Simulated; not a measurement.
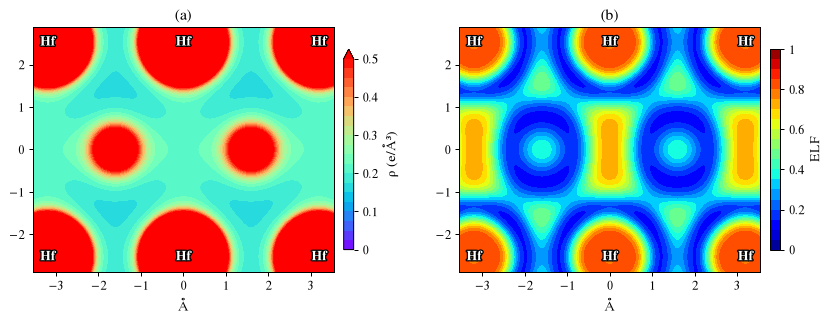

Hf. (a) valence charge density (pseudo); (b) electron localisation function on the (100) plane of the conventional cell.

Space group P6₃/mmc.

Method: the program Kohn-Sham DFT of a periodic cell, PBE, built-in PAW.

In a PAW calculation such maps are meaningful between the atoms, not at the nuclei.

What does the map show?

Answer. The plane passes through Hf nuclei. Atoms just off the plane (Hf, 0.9 Å away) can leave unmarked features too. Hf–Hf (3.20 Å): ρ at the midpoint is about 0.19 e/Å³; the ELF is about 0.30 at the midpoint (no shared electron pair shows on this line). Between the atoms the lowest density in this plane is 0.17 e/Å³. The ELF has a maximum of about 0.75 in the space between the atoms, 1.9 Å from four Hf atoms, on no atom or two-centre bond. The features right at Hf lie inside the PAW spheres, where the map follows smoothed inner orbitals and isn't to be read closely.

Time and hardware: the PBE single point behind this (2 atoms in its input) took 3.3 s of wall time on 2 threads of Intel Xeon at 2.5 GHz (Skylake/Cascade Lake), with a peak memory of 0.38 GiB. The host was shared, so the time is rough. The program was a development build.
